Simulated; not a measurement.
```
CELL_PARAMETERS angstrom
4.00076 0.00000 0.00000
0.00000 4.00076 0.00000
0.00000 0.00000 4.00076
ATOMIC_POSITIONS crystal
Dy 0.00000 0.00000 0.00000
Dy 0.50000 0.50000 0.50000
```

Space group Im-3m; a structure from a database of computed crystals, not necessarily the ambient phase; the SCF solution may not be the lowest one; no Hubbard U on the f states and no spin–orbit coupling; the program warned that a lower state may break the symmetry; spin-polarised.

The calculation used Kohn-Sham DFT of a periodic cell, PBE, built-in PAW.

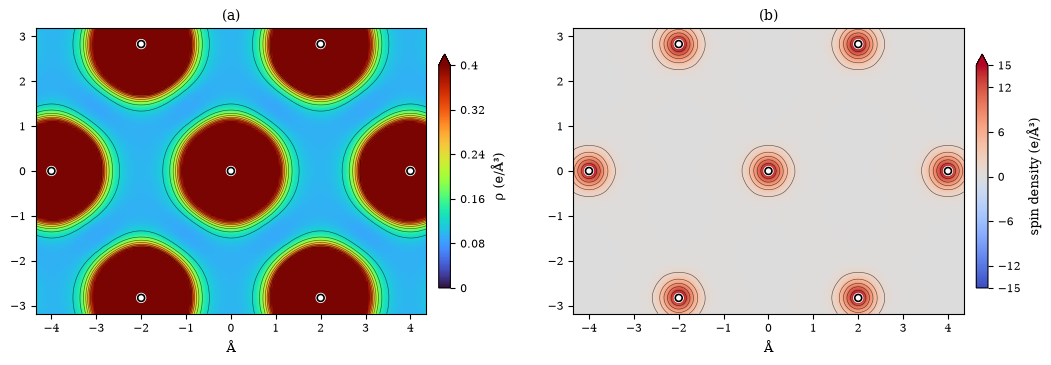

Dy. (a) valence electron density; (b) spin density (up minus down) on the (11̄0) plane of the conventional cell. Circles mark the nuclei in the plane (Dy).

Interpret the plot.

Answer.
- The section cuts through Dy sites.
- Dy–Dy (3.46 Å): the density is about 0.09 e/Å³ at the midpoint.
- Between the atoms the lowest density in this plane is 0.09 e/Å³.
- The spin density sits on Dy: +4.5 μB (×2) in one cell of 2 atoms: parallel moments, as they must be, since the calculation's own cell holds one magnetic site. The cell of the calculation (1 atoms) carries 4.5 μB of net spin moment.

Timing: the PBE single point behind this took 11 s of wall time on 2 threads of Arm Neoverse V2, with a peak memory of 0.37 GiB. The command was `dft run input.yaml --threads 2 --pin off --max-ram 5120MiB --backend cpu --events-out ev --progress --plain --runs-dir out`. The host was shared, and the program was a development build.
